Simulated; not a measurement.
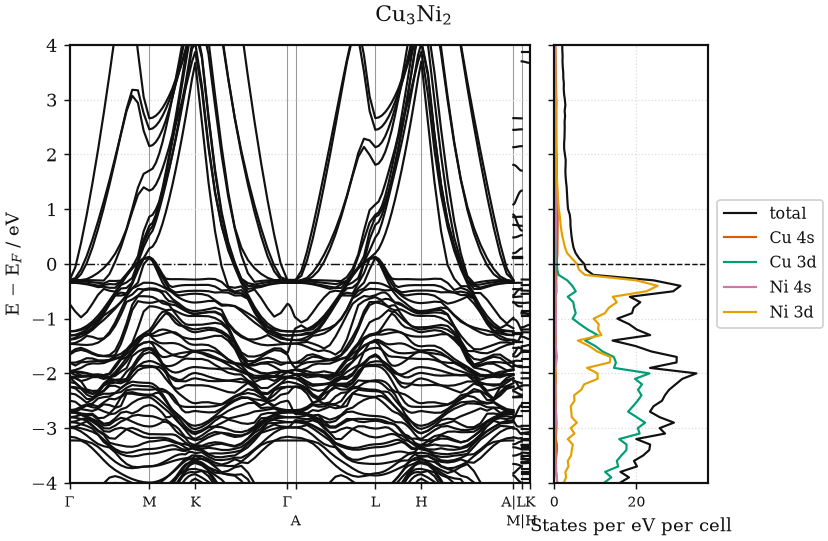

What does this figure show?

Band structure and density of states of Cu₃Ni₂, space group P-6m2 (No. 187), 10 atoms in the cell. Level of theory: DFT PBE, scalar-relativistic, plane waves, PAW, no spin polarisation, 18×18×2 k mesh, Gaussian smearing of 0.1 eV. Energies are counted from the Fermi level. The partial curves are projected on Löwdin-orthogonalised atomic shells; they sum to less than the total at higher energies, where shells without a projector contribute.

A metal: 14 bands cross the Fermi level along this path. The density of states at the Fermi level isn't well fixed here: it changes fast, and within 0.3 eV it runs from 4.7 to 24 per eV and cell. Over the range shown, the centre of the Ni 3d weight lies 1.2 eV below the Fermi level, and about 90 % of the shell is filled.

The run has no spin polarisation, so a magnetic state may lie lower. The structure is an invented one, so it need not be a known or stable phase.

Timing: the PBE single point behind this (10 atoms in its input) took 2.4 min (wall time) on 4 threads of AMD EPYC 7R43 (Zen 3), with a peak memory of 1.6 GiB. The host was shared, and the program was a development build.
